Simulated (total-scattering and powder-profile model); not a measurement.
# Which structure has these distances?

The pair distribution function below belongs to a cubic compound of aluminium and arsenic in the ratio 1 : 1. It was computed for X-rays, with data up to Q = 22 Å⁻¹. What is the structure, and how long is the edge of its cell?

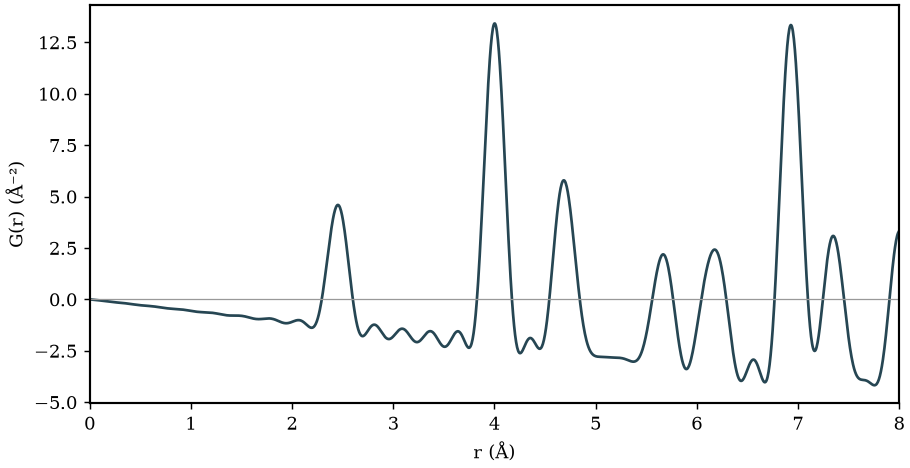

**Solution.** The first three peaks stand at 2.45 Å, 4.00 Å and 4.69 Å, in the ratio 1 : 1.63 : 1.91. For a compound AB the common cubic types give 1 : √2 : √3 (rock salt), 1 : 1.63 : 1.91 (zinc blende) and 1 : 1.15 : 1.63 (caesium chloride), so this is zinc blende. The edge is a = 4r₁/√3 = 5.66 Å; the structure of AlAs used for the curve has 5.661 Å.
